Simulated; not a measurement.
AgBO$_{3}$. A set of calculations on one system.

Space group R-3c; the calculation finds a residual pressure of about −7 GPa at this fixed cell. It comes out metallic at this level (no spin, no Hubbard term), which in such compounds can be an artefact. The cell comes from a database of computed structures, not from a measurement.

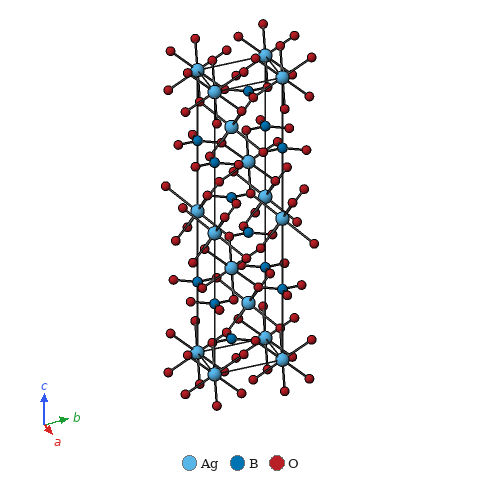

The conventional cell.

Input

```
crystal:
  lattice:
    - [-2.4485209264, 4.2409626479, 0.0]
    - [-4.8970418528, 0.0, 0.0]
    - [-2.4485209264, 1.413654216, 5.2934548469]
  atoms:
    - { symbol: Ag, position: [0.0, 0.0, 0.0] }
    - { symbol: Ag, position: [0.5, 0.5, 0.5] }
    - { symbol: B, position: [0.75, 0.75, 0.75] }
    - { symbol: B, position: [0.25, 0.25, 0.25] }
    - { symbol: O, position: [0.032418, 0.75, 0.75] }
    - { symbol: O, position: [0.532418, 0.967582, 0.25] }
    - { symbol: O, position: [0.25, 0.532418, 0.25] }
    - { symbol: O, position: [0.75, 0.467582, 0.75] }
    - { symbol: O, position: [0.467582, 0.032418, 0.75] }
    - { symbol: O, position: [0.967582, 0.25, 0.25] }
basis:
  ecutwfc: 500
  fft_grid_basis: typed
kpoints:
  mp_grid: { grid: [6, 6, 6] }
hamiltonian:
  xc: r2scan
scf:
  occupations: { method: gaussian, width: 0.05 }
output:
  forces: true
  stress: true
  eigenvalues: true
  bader: true
  write_density: true
  volumetric_format: npy
  elf: true
```

Launched as:

```sh
dft run input.yaml --threads 2 --pin off --max-ram 4096MiB --backend cpu --events-out ev --progress --plain --runs-dir out
```

The picture shows the conventional cell (a = 4.90 Å, b = 4.90 Å, c = 15.88 Å, α = 90.00°, β = 90.00°, γ = 120.00°).

These are results of DFT r2SCAN, scalar-relativistic, plane waves, PAW, not measurements.

Core electrons are frozen (PAW), so the maps are meaningful between the atoms, not at the nuclei.

## 1. Bonding charge

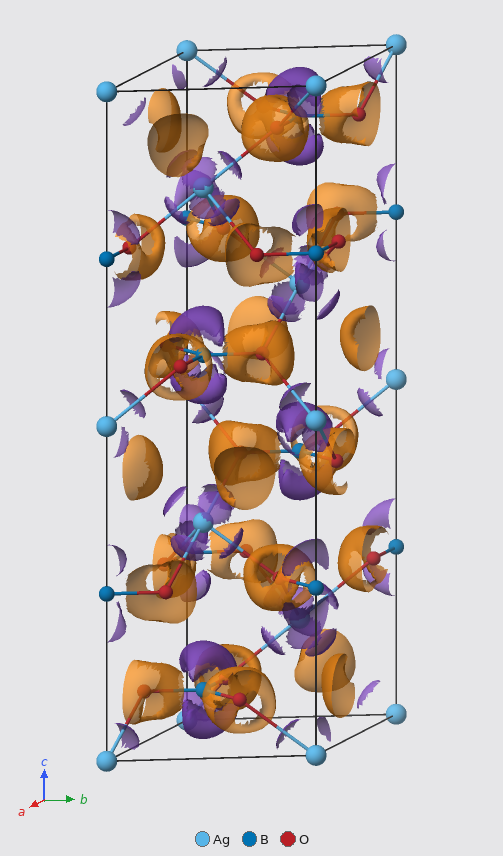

Density of the crystal less the sum of free-atom densities: orange surfaces at +0.08 and purple ones at −0.08 e/Å³, in the conventional cell seen slightly off an axis (the regions close to the nuclei are left out). Cores are masked to 0.9 Å (Ag), 0.7 Å (B) and 0.6 Å (O).

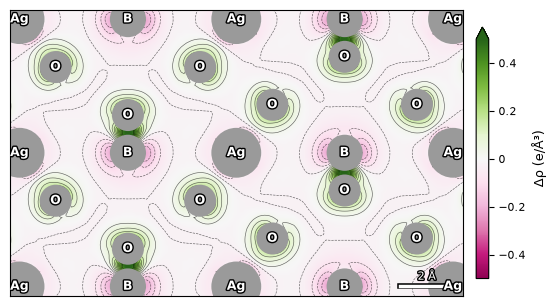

The same field as a map on the (11̄0) plane of the conventional cell, with grey discs over the atomic cores.

**Read the map: where is density gained and where lost?**

B–O (1.38 Å): Δρ is +0.57 e/Å³ at the midpoint (inside or at the edge of a masked core, so read it with care).
- Ag–O (2.21 Å): Δρ is −0.009 e/Å³ at the midpoint (close to a masked core, so read it with care).
- Over the whole cell, outside the masked cores, the largest gain lies in the shortest B–O contact, between the masked cores, and the largest loss lies at the edge of the masked core of B.
- The rearranged charge, half the integral of |Δρ|, is about 0.26 e an atom.
- Bader charges: Ag +1.27, B +2.40 and O −1.23 e.

## 2. States by energy

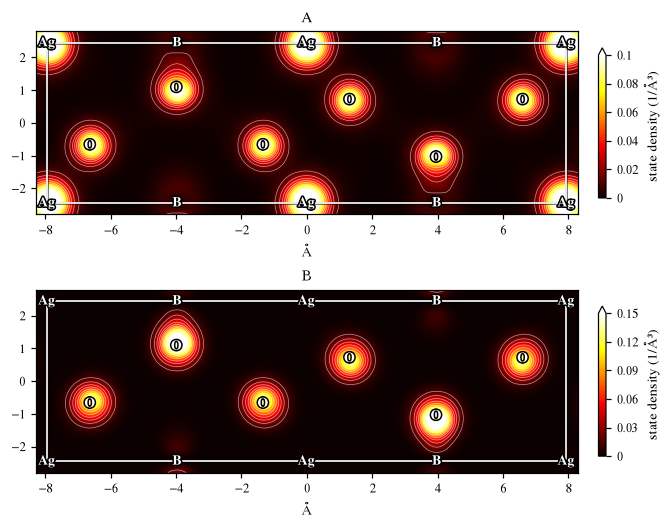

AgBO$_{3}$: densities of the states in two energy windows, on the (11̄0) plane of the conventional cell.

**Match the panels to the energy ranges (zero at the Fermi level): −19.19 to −18.72 eV and −7.2 to +1.0 eV.**

Panel A: −7.2 to +1.0 eV, a separate group of bands that crosses the Fermi level, mainly O 2p (55 %) and Ag 4d (35 %).
Panel B: −19.19 to −18.72 eV, a separate group of bands (semicore or deep states), mainly O 2s (75 %) and B 2p (20 %).
The characters are Löwdin shares on a minimal set of atomic orbitals.

## 3. Taking out a sublattice

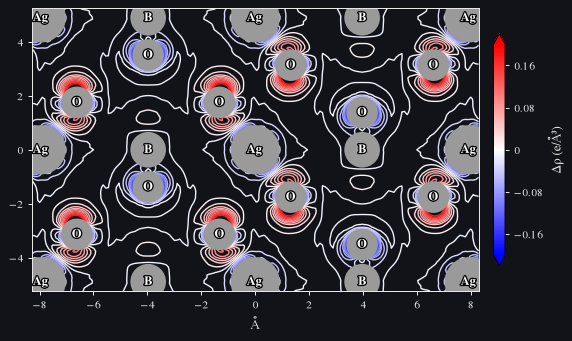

Density of the crystal less the densities of its Ag sublattice and of the rest (B and O), each computed alone with the atoms in place (the rest with spin, the Ag sublattice without): a map on the (11̄0) plane of the conventional cell, with grey discs over the atomic cores. Cores are masked to 0.9 Å (Ag), 0.7 Å (B) and 0.6 Å (O).

**Which way does charge flow, and where does it go?**

Over the whole cell, outside the masked cores, the largest gain lies at the edge of the masked core of O, and the largest loss lies at the edge of the masked core of O.
About 1.0 e is rearranged for each Ag atom.
By Bader's partition Ag carries +1.27 e, so it gives electrons to the rest.

**How much energy binds the Ag sublattice to the rest, with both frozen?**

E(crystal) − E(Ag sublattice) − E(rest) is −6.1 eV for each Ag atom (negative: bound). The references are the frozen sublattices, not the elements, so this isn't a formation energy. A moment in a sublattice run without spin would make it less negative.

## 4. Change of volume

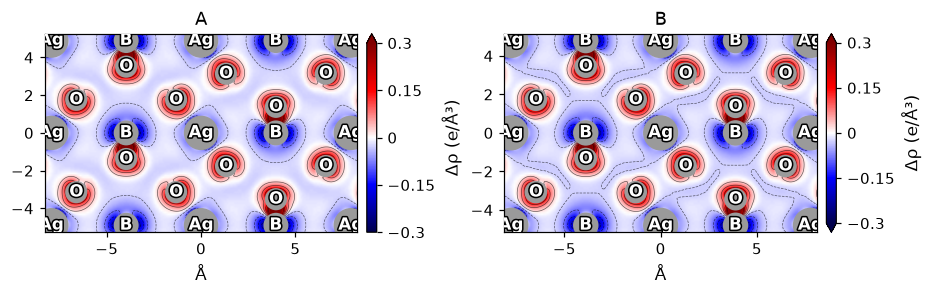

AgBO$_{3}$: deformation density on the (11̄0) plane of the conventional cell at two volumes, with the same fractional coordinates and one colour scale. Grey discs cover the cores. Panel B has 94 % of the volume of panel A.

**What changes between the database cell and the scaled one?**

The pressure is −6.9 GPa in A and 3.7 GPa in B. Bader charges in A: Ag +1.27, B +2.40 and O −1.23 e; in B: Ag +1.30, B +2.42 and O −1.24 e. The rearranged charge is 0.26 e an atom in A and 0.27 e in B. The scaled cell isn't relaxed: forces reach 0.9 eV/Å.

## 5. Putting it together

The two pressures give a mean stiffness −ΔP/Δln V of about 171 GPa over this range, with the atoms held at their fractional positions.

Run times: 45 s (base cell), 8.5 s (state densities), 68 s (the rest), 6.3 s (sublattice Ag) and 46 s (scaled cell), on 2 threads of Arm Neoverse V2 (shared host).
